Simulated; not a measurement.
# Charge state 0 of K_Li in LiF (Fm-3m), part 2 of 2

One charge state (0) of a substitutional impurity in LiF (Fm-3m), run in a cell of 54 host atoms with 1 Li taken out and 1 K put in.

Plane-wave PAW DFT, PBEsol; relaxation and single points of a defect supercell.

So far: Starting point; Relaxing the atoms, PBEsol.

**3. Single point on the relaxed structure**

Level of this step: plane-wave PAW DFT, PBEsol; single point of a neutral defect supercell on the structure relaxed with PBEsol; PAW set soft_1.

The relaxed structure is kept and the sampling changed to a 2×2×2 shifted mesh. This run also reports how far each state near the gap is spread.

The sampling is now a 2×2×2 shifted mesh.

Contents of q0.point/input.yaml:

```yaml
crystal:
  checkpoint: "../q0.relax.run"
  host: checkpoint
basis:
  ecutwfc: 420
  xc_grid: 2
hamiltonian:
  xc: pbesol
  pseudopotentials: { kind: paw, paw: { folder: soft_1 }, xc_functional: pbe }
kpoints:
  mp_grid: { grid: [2, 2, 2], shift: [0.5, 0.5, 0.5] }
scf:
  occupations: { method: fermi_dirac, width: 0.01 }
  max_iter: 60
output:
  forces: true
  eigenvalues: true
  charged_corrections:
    epsilon: 2.09
    static_epsilon: 9.46
    defect_position: [0.666667, 0.666667, 0.333333]
  eigenstates: { localisation: true }
  populations: true
  band_densities: [{ bands: [v1, v1] }, { bands: [c1, c1] }]
  write_density: true
  write_potential: true
  volumetric_format: npy
checkpoint:
  read: "../q0.relax.run"
  write: "../q0.point.run"
  compress: false
  write_wavefunctions: false
  write_every: 100000
```

On the command line:

```bash
dft run input.yaml --threads 4 --pin off --max-ram 7536MiB --backend cpu --events-out ev --progress --plain --runs-dir out
```

Numbers of over 12 decimals in the logs are rounded to 6 here.

Output:

```text
[...]
crystal.checkpoint: the structure is that of <dir>, a `relax` run, at its step 6: its result, under pbesol at a charge of 0 e; 54 atoms read, 0 with a starting moment; crystal.structure_sha256 for this input is
[...]
Crystal: 54 atoms, lattice volume = 434.138 Å³
Basis set: ecut = 420 eV, 8441 PW (Γ), exchange–correlation on 120×120×120 points (8 copies of the dense FFT grid, shifted against one another)
Bands: 192, of which v1, the nominal top of the filled ones, is band 138 counted from 1 (137 counted from 0)
Symmetry: 1 space group operations
[...]
k-points: 4 of 8 (time reversal used)
[...]
SCF iter   6: F=-28487.160631 eV  HF=-28487.160631 eV  |F-HF|=6.91e-11  |Δ(HF+E_count)|=   5.10e-8  Δρ=1.08e-6  dr2=3.77e-9  ethr=3.62e-11  ⟨swp⟩=6.0  Hψ=3212  notcnv=0
SCF 1 converged in 6 iterations: F = -28487.160631 eV  dr2 = 3.77e-9
[...]
SCF converged after 6 iterations
Free energy (F): -28487.160631 eV
[...]
Internal energy: -28487.160631 eV  (E = F + TS)
E sigma→0 (E₀):  -28487.160631 eV
Fermi energy:    6.154344 eV
[...]
--- Forces (eV/Å), atoms counted from 1 ---
  atom   1  Li    -0.00076886    -0.00092103    -0.00125972
  atom   2  F     -0.00354521    -0.00285835     0.00013306
  [... 25 atoms left out ...]
  atom  28  F     -0.00292042    -0.00193307     0.00141512
  [... 3 atoms left out ...]
  atom  32  F     -0.00234281     0.00167462    -0.00091659
  [... 1 atom left out ...]
  atom  34  F     -0.00114939     0.00022264     0.00005650
  atom  35  Li     0.00070075    -0.00009897     0.00025548
  [... 8 atoms left out ...]
  atom  44  F      0.00140031    -0.00216117    -0.00097583
  atom  45  Li    -0.00071802     0.00038581    -0.00138355
  atom  46  F      0.00058842    -0.00145371     0.00070483
  atom  47  Li     0.00065990     0.00043120    -0.00031974
  [... 2 atoms left out ...]
  atom  50  F      0.00110581     0.00012776    -0.00120624
  atom  51  K      0.00029689     0.00038234     0.00009244
  [... 3 atoms left out ...]
  max |Σ_I F_I| component: 4.37e-6 eV/Å
--- Band table (eV) ---
[...]
[... further k-points left out ...]
--- Löwdin populations: 54 sites ---
  site symbol       q [e]
     0     Li      2.2203
     1      F      7.7220
  [... 25 atoms left out ...]
    27      F      7.7272
  [... 3 atoms left out ...]
    31      F      7.7272
  [... 1 atom left out ...]
    33      F      7.7271
    34     Li      2.2164
  [... 8 atoms left out ...]
    43      F      7.7272
    44     Li      2.2164
    45      F      7.7271
    46     Li      2.2164
  [... 2 atoms left out ...]
    49      F      7.7272
    50      K      8.1596
  [... 3 atoms left out ...]
  spilling = 0.006031 (of n_electrons = 276.000000)
--- Band densities, each state counted as filled ---
  window                                       electrons  max residual (eV)  cut levels
  bands: [v1, v1]                               2.000000             3.4e-9           1
  bands: [c1, c1]                               2.000000             4.4e-4           0
```

Elapsed: 30 s, on 4 threads of Arm Neoverse V1, shared host; peak memory 1.8 GiB; 1.8 min of CPU time.

Under PBEsol at a 2×2×2 shifted mesh the largest force component on this structure is 0.01 eV/Å.

From eigenstates.tsv, first k-point; energies on the run's zero. The participation number counts the atoms that a state is spread over, of 54; bands count from 0.

```
spin  band  energy (eV)  occupation  participation  largest share on  share
both   132        1.381        2.00           18.7               F44   0.08
both   133        1.384        2.00           15.1               F28   0.09
both   134        1.414        2.00           19.6               F44   0.09
both   135        1.414        2.00           19.6               F50   0.08
both   136        1.550        2.00           12.9               F32   0.14
both   137        1.550        2.00           12.9               F44   0.16
both   138       10.745        0.00           52.2               K51   0.03
both   139       11.755        0.00           50.8                F6   0.04
both   140       11.971        0.00           42.5               K51   0.04
both   141       12.215        0.00           46.2               K51   0.04
both   142       12.354        0.00           43.2               K51   0.06
```

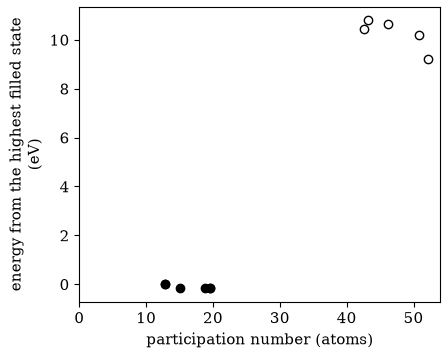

States next to the filling edge at the first k-point: energy against spread. Filled marks are occupied, open marks empty.

Under PBEsol at the first k-point of a 2×2×2 shifted mesh, the highest filled state is spread over 13 of 54 atoms, and the lowest empty one, 9.20 eV above it, is spread over 52 of 54 atoms.

Valence electrons by atom (Löwdin), nearest atoms first, with the excess over far atoms of the same element, which can also hold differences between inequivalent host sites (the log counts sites from 0):

```csv
atom,distance from the centre (Å),electrons,excess
K51,0.00,8.160,-
F28,2.26,7.727,0.005
F46,2.27,7.727,0.005
F34,2.27,7.727,0.005
F44,2.27,7.727,0.005
F32,2.27,7.727,0.005
F50,2.27,7.727,0.005
Li47,2.90,2.216,-0.004
```

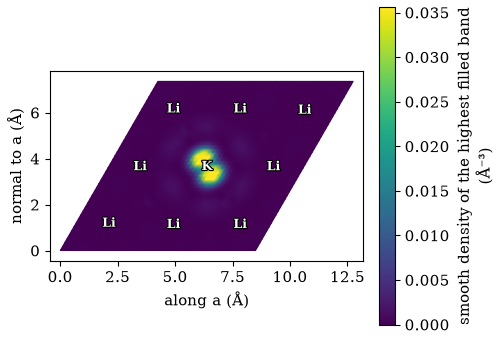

Smooth density of the highest filled band in the ac plane at fractional y = 0.667, through the centre, with atoms of Li and K within 0.45 Å of it.

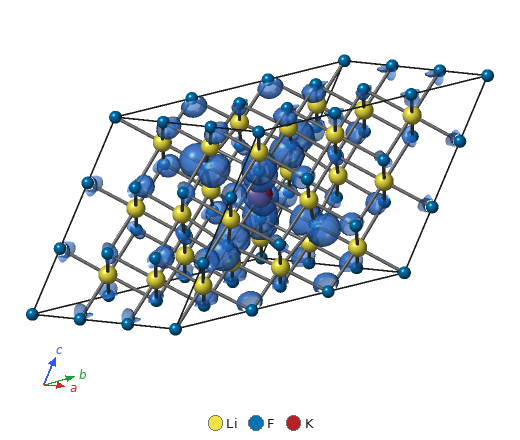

Surface of smooth density of the highest filled band = 0.02 Å⁻³, which holds about 70 % of the integral of its size. Bonds to atoms that aren't drawn are left out.

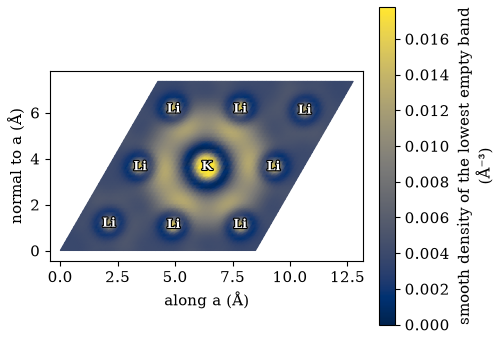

Smooth density of the lowest empty band in the ac plane at fractional y = 0.667, through the centre, with atoms of Li and K within 0.45 Å of it.

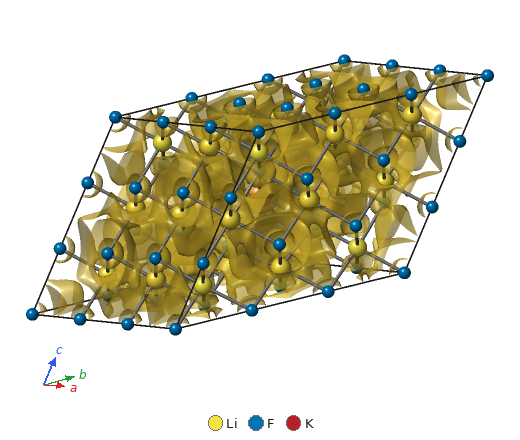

Surface of smooth density of the lowest empty band = 0.0043 Å⁻³, which holds about 70 % of the integral of its size. Bonds to atoms that aren't drawn are left out.

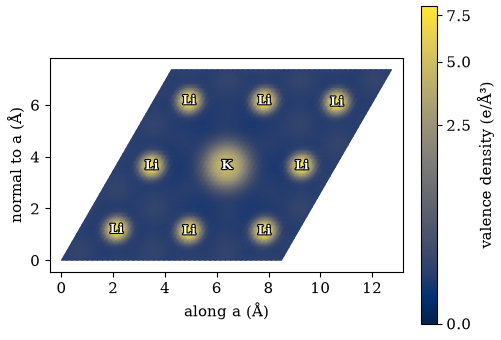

Valence density in the ac plane at fractional y = 0.667, through the centre, with atoms of Li and K within 0.45 Å of it. It is the smooth field of the valence electrons, not physical close to the nuclei. The colour scale is stretched toward low values.

From the caveats of place-levels on the PBEsol run of this state at a 2×2×2 shifted mesh, each cut to its opening words:

- charge 0: its alignment with the host at atomic sites is doubtful: the cell is too small to show whether the defect's potential has decayed: take a larger one

**4. What came out**

```
charge                                                                 : 0
total moment                                                           : none, the run has no spin polarisation
energy gained in the first finished relaxation of this state as set up : 3.74 eV, from the randomly displaced start
largest displacement from the ideal sites                              : 0.26 Å
neighbours of K51                                                      : F 2.27, F 2.27, F 2.27, F 2.27, F 2.27, F 2.27 Å
move of K51 off its site                                               : 0.00 Å
highest filled state at the first k-point                              : spread over 13 of 54 atoms
lowest empty state at the first k-point                                : 9.20 eV above it, spread over 52 of 54 atoms
```

**Reading.** At charge 0 the cell relaxes by 3.74 eV from its start (a figure that depends in part on that start) in its first finished relaxation; after the last one (PBEsol) atoms stand up to 0.26 Å from the ideal sites; at the first k-point the highest filled state is spread over 13 of 54 atoms and the lowest empty one lies 9.20 eV above it. place-levels (PBEsol) holds charge 0 at 0 μB, and puts (+1/0) at 0.00 eV (with band filling) and (0/−1) at 9.13 eV (with band filling) above the valence top, with a gap of 9.06 eV. The energy fell by 3.739 eV from the randomly displaced start; against the sites as typed, F32 ends farthest off, by 0.26 Å, once the mean shift is taken out. What this leaves open: the images are only 8.5 Å apart; PBEsol makes the gap too small and tends to spread out bound carriers.

[Logs are printed without paths, hosts, clocks, repeated set-up lines and the standing remarks that a program may print on its own settings, such as how far it seeks lower states.]

[Hosts, paths, dates, database ids (printed as entryN), source tags and the programs' standing remarks are cut or masked in the printed files.]

[A defect's name tells the site on which it was built; relaxed atoms can leave that site.]

[For some hosts the program warned that the k-mesh of the response run may be too coarse for force constants and the static dielectric constant; such warnings are not shown here.]
